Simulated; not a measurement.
# Relaxation around Si on the O site in BaO

Si on the O site in BaO, a crystal with space group Fm3̄m: neutral, in a supercell of 54 atoms. The atoms were relaxed with r²SCAN.

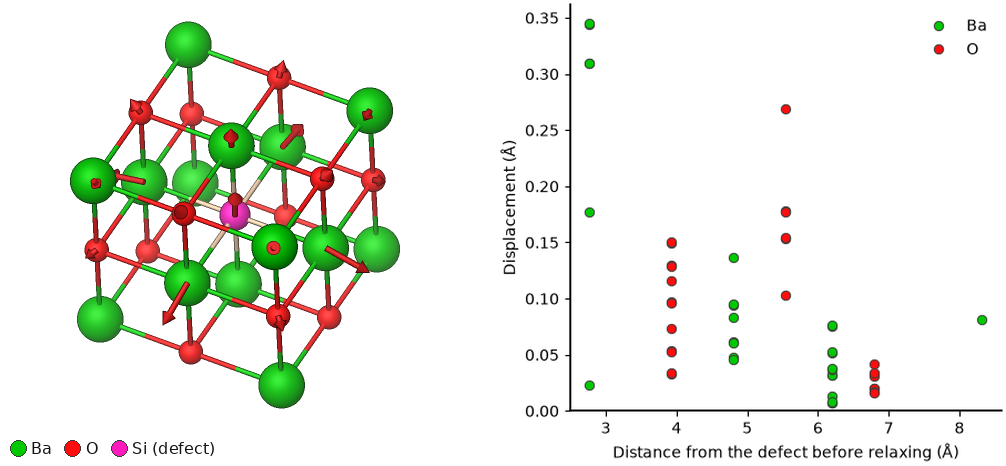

Left: the surroundings of the defect before relaxing, with arrows 4 times as long as the displacements. Right: how far each other atom moves.

The nearest neighbours of the Si atom are six Ba. Some of them move toward it and others away: Ba from 2.77 Å to 2.68–3.12 Å. Si itself leaves the site's centre by 0.27 Å. The largest displacement of another atom is 0.34 Å; beyond 5.9 Å, half the shortest distance between a defect and its periodic image, no atom moves by more than 0.09 Å.

Cost of the run (relaxation of atoms, r2SCAN, Ba27SiO26, 54 atoms, k-mesh 1×1×1, cutoff 500 eV): 9.8 min of wall time on 4 threads of Arm Neoverse V1, shared host.
